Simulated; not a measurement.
# Sr₂MnO₄: which moments are parallel?

Sr₂MnO₄ in the tetragonal space group I4/mmm. Collinear spins, PBEsol+U. Red arrows stand for moments up, blue ones for moments down; the arrows' direction in space is only a way to draw them. Other atoms are drawn small. Thin lines mark a cell that repeats in the calculation.

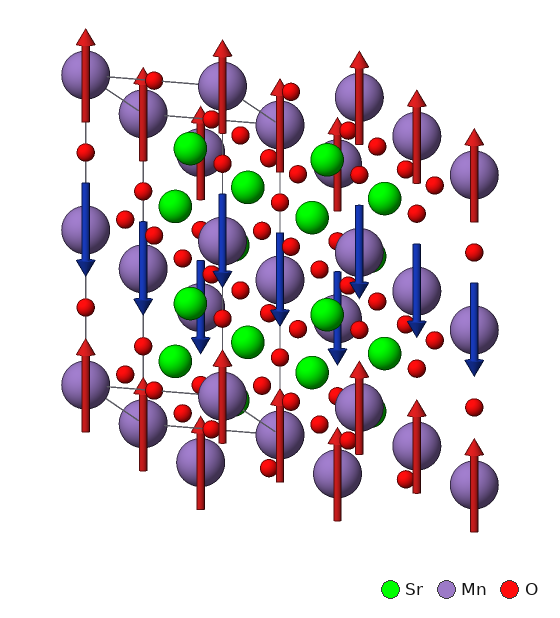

The Mn atoms carry 2.62 μB each, as the program attributes them to the atoms. Counted once each, as many moments point up as down, so the order is antiferromagnetic; the picture shows some atoms more than once. Seen from any one Mn atom, of the 4 Mn at 3.79 Å, 2 are parallel and 2 antiparallel; all four Mn at 5.36 Å are antiparallel; of the 8 Mn at 6.80 Å, 4 are parallel and 4 antiparallel. Whether this order is the lowest in energy takes runs of other orders to tell.

Cost of the run (SCF, PBEsol+U, spin-polarised, Sr2MnO4, 14 atoms, k-mesh 12×6×12, cutoff 420 eV): 3.8 min of wall time on 4 threads of Arm Neoverse V1, shared host.
